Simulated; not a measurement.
Single-point calculation of InTe

InTe (2 atoms in the cell), computed with DFT PBE, scalar-relativistic, plane waves, PAW, no spin polarisation.

The structure derives from an entry of the Crystallography Open Database. It belongs to a series of runs on one base structure; here: volume 29.272 Å³/atom. Figures and captions count atoms from 1; the log counts them from 0 in places.

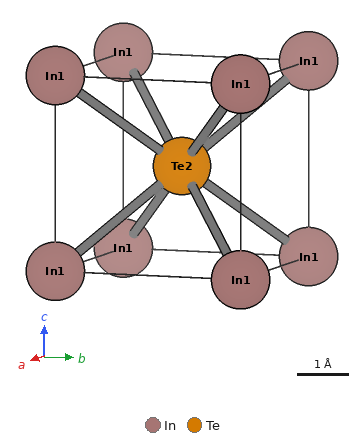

Figure 1. The structure as given in the input (ball-and-stick view of the cell of the calculation, seen slightly off an axis; atoms are numbered from 1 in the order of the input).

**Input**
```yaml
crystal:
  lattice:
    - [3.8829485134, 0.0, 0.0]
    - [0.0, 3.8829485134, 0.0]
    - [0.0, 0.0, 3.8829485134]
  atoms:
    - { symbol: In, position: [0.0, 0.0, 0.0] }
    - { symbol: Te, position: [0.5, 0.5, 0.5] }
basis:
  ecutwfc: 420
  ecutrho_ratio: 4
kpoints:
  mp_grid: { grid: [10, 10, 10] }
hamiltonian:
  xc: pbe
scf:
  occupations: { method: gaussian, width: 0.05 }
output:
  forces: true
  stress: true
  eigenvalues: true
```

Hardware: 8 threads of AMD EPYC (Zen 5), 32 GiB of memory available, shared host.

Launch command:
```bash
dft run input.yaml --threads 8 --pin off --max-ram 15360MiB --backend cpu --events-out ev --progress --plain --runs-dir out
```

**Output**
```
Engine: dft, x86_64-unknown-linux-gnu
Pseudopotentials: kind: paw
Pseudopotential: In, paw, valence charge 13, recommended cutoff 420 eV (normal), In.paw
Pseudopotential: Te, paw, valence charge 16, recommended cutoff 420 eV (normal), Te.paw
Functional definition: PBE
  parameter kappa = 0.804
  parameter beta = 0.06672455060314922
  exchange = pbe_x(kappa = kappa, mu = beta*pi^2/3)
  correlation = pbe_c(beta = beta)
Crystal: 2 atoms, lattice volume = 58.544 Å³
Basis set: ecut = 420 eV, 1189 PW (Γ), exchange–correlation on 54×54×54 points (8 copies of the dense FFT grid, shifted against one another)
Bands: 19, of which v1, the nominal top of the filled ones, is band 15 counted from 1 (14 counted from 0)
Symmetry: 48 space group operations
Space group: Pm-3m (ITA 221), of the structure as read, at distance tolerance 3.9e-5 Å
k-points: 56 of 1000
Non-local potential: In, projectors of the file, l = 0: 2, l = 1: 2, l = 2: 2, l = 3: 2
Non-local potential: Te, projectors of the file, l = 0: 2, l = 1: 2, l = 2: 2, l = 3: 2
PAW form: soft (Blöchl's): semilocal exchange-correlation on the pseudo side does not see the compensation charge
PAW one-centre angular grid: In, 590 points (default); XC on 64 Gauss nodes
PAW one-centre angular grid: Te, 590 points (default); XC on 64 Gauss nodes
Initial density: superposition of atomic densities (neutral atoms: chi_scale 0, normalization atom), corrected by the library's trained network
Initial wavefunctions: pseudopotential atomic-orbital guess
Functional: x = pbe(κ = 0.804, μ = 0.2195149727645171), c = pbe(β = 0.06672455060314922)
SCF iter   1: F=—  HF=-12577.964694 eV  |F-HF|=—  |Δ(HF+E_count)|=         —  Δρ=1.89e-3  dr2=6.09e-3  ethr=1.77e-3  ⟨swp⟩=6.4  Hψ=5609  notcnv=0
preconditioner: auto → Kerker (q_TF=auto, 2.427 Å⁻¹)  [metal: Δε(μ)=0.006 eV  Ē_g=14.011 eV  σ=0.050 eV  W_gap=0.07  n_scr=18 (ndim 8)  ℏωp=21.2 eV  f_vac=0.000  D(μ)=1.69/eV (n_scr^D=6)]
SCF iter   2: F=—  HF=-12577.962244 eV  |F-HF|=—  |Δ(HF+E_count)|=   2.45e-3  Δρ=9.98e-4  dr2=1.67e-3  ethr=2.10e-5  ⟨swp⟩=2.6  Hψ=2131  notcnv=0
SCF iter   3: F=—  HF=-12577.961934 eV  |F-HF|=—  |Δ(HF+E_count)|=   3.10e-4  Δρ=3.42e-4  dr2=1.10e-4  ethr=5.77e-6  ⟨swp⟩=2.2  Hψ=1343  notcnv=0
SCF iter   4: F=—  HF=-12577.961920 eV  |F-HF|=—  |Δ(HF+E_count)|=   1.46e-5  Δρ=1.46e-4  dr2=1.21e-5  ethr=3.80e-7  ⟨swp⟩=2.3  Hψ=1349  notcnv=0
SCF iter   5: F=—  HF=-12577.961950 eV  |F-HF|=—  |Δ(HF+E_count)|=   3.05e-5  Δρ=4.40e-5  dr2=1.32e-6  ethr=4.18e-8  ⟨swp⟩=2.5  Hψ=1815  notcnv=0
SCF iter   6: F=-12577.961950 eV  HF=-12577.961950 eV  |F-HF|=1.29e-8  |Δ(HF+E_count)|=   6.43e-8  Δρ=7.65e-6  dr2=3.05e-8  ethr=3.45e-10  ⟨swp⟩=5.1  Hψ=5647  notcnv=0
SCF 1 converged in 6 iterations: F = -12577.961950 eV  dr2 = 3.05e-8
  greatest PAW one-centre occupation: 0.998 electrons in one spin orbital (limit 2), on the Te atom at site 1 (counted from 0), in its partial waves of l = 2
SCF converged after 6 iterations
Free energy (F): -12577.961950 eV
Harris-Foulkes:  -12577.961950 eV  (|F-HF|=1.29e-8)
Internal energy: -12577.959333 eV  (E = F + TS)
E sigma→0 (E₀):  -12577.960641 eV
Entropy (-TS):   -0.002617 eV (-1.309 meV/atom)
Fermi energy:    9.482838 eV
--- Per-component energies (eV) ---
  E_band       = -274.269906
  E_kinetic    = 420.361506
  E_local      = -2223.013322  (includes V_loc(G=0)·N_el)
  E_nonlocal   = 56.158911
  E_hartree    = 1176.915062
  E_xc         = -339.786104
  E_vxc        = -203.363961  (∫ρ·V_xc dr)
  E_paw        = -8814.110796  (= ΣΔE_a)
  E_vpaw       = -678.252521  (= ΣTr[D̂ρ^β])
  E_aug_tail   = -0.000174  (compensation charges beyond the density's cutoff)
  E_ewald      = -2854.484416
  E_smearing   = -0.002617  (= −TS)
  E_closure    = 0.000000  (closes the sum)
  Σ components = -12577.961950   (vs F -12577.961950, Δ=0.00e0)
--- Forces (eV/Å), atoms counted from 1 ---
  atom   1  In     0.00000000     0.00000000     0.00000000
  atom   2  Te     0.00000000     0.00000000    -0.00000000
  max |Σ_I F_I| component: 2.60e-30 eV/Å
--- Stress (GPa, compression-positive) ---
        0.011884       0.000000       0.000000
        0.000000       0.011884       0.000000
        0.000000      -0.000000       0.011884
  P = ⅓ Tr σ = 0.0119 GPa (0.119 kbar)
--- Band table (eV; the first three rows and the last of 56) ---
  k-point 0: bands = ["-27.0608", "-27.0608", "-27.0560", "-27.0560", "-27.0560", "-4.8799", "-4.8799", "-4.7882", "-4.7882", "-4.7882", "-2.4969", "6.2982", "8.2571", "8.2571", "8.2571", "13.7437", "13.7437", "16.6961", "16.6961"]
  k-point 1: bands = ["-27.0608", "-27.0603", "-27.0561", "-27.0561", "-27.0560", "-4.8794", "-4.8722", "-4.7916", "-4.7916", "-4.7880", "-2.4269", "5.8280", "8.3437", "8.3437", "8.4659", "13.8215", "14.1942", "16.2497", "16.3420"]
  k-point 2: bands = ["-27.0608", "-27.0588", "-27.0564", "-27.0564", "-27.0559", "-4.8780", "-4.8524", "-4.8004", "-4.8004", "-4.7874", "-2.2277", "4.8610", "8.5912", "8.5912", "8.8835", "14.0526", "14.3689", "15.4800", "15.4800"]
  k-point 55: bands = ["-27.0586", "-27.0586", "-27.0586", "-27.0520", "-27.0520", "-4.8654", "-4.8654", "-4.8654", "-4.7451", "-4.7451", "-0.2555", "6.9221", "6.9221", "6.9221", "7.1609", "9.4733", "9.4733", "9.4733", "24.2126"]
```

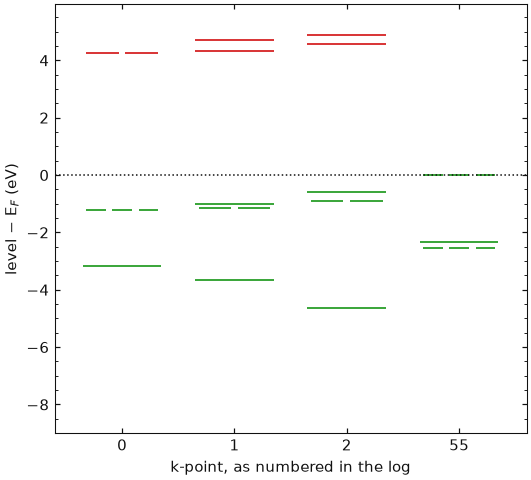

Figure 2. Kohn–Sham levels near the Fermi level (dotted) at the few k-points that the log prints; levels within 0.02 eV of each other stand side by side. The system is metallic on the full mesh.

**Key numbers**

```csv
quantity,value
outcome,converged
space group (tolerance 0.01 Å),Pm-3m (221)
electrons treated,29
free energy,−12577.9620 eV
Fermi energy,9.483 eV
gap on the k-point mesh,none (metallic)
pressure,0.01 GPa
largest force (length of the vector),under 0.001 eV/Å
peak memory,0.5 GiB
```

Cost: the PBE single point behind this (2 atoms in its input) took 0.29 s of wall time on 8 threads of AMD EPYC 9R45 (Zen 5). The machine was shared with other jobs. The program was a development build.
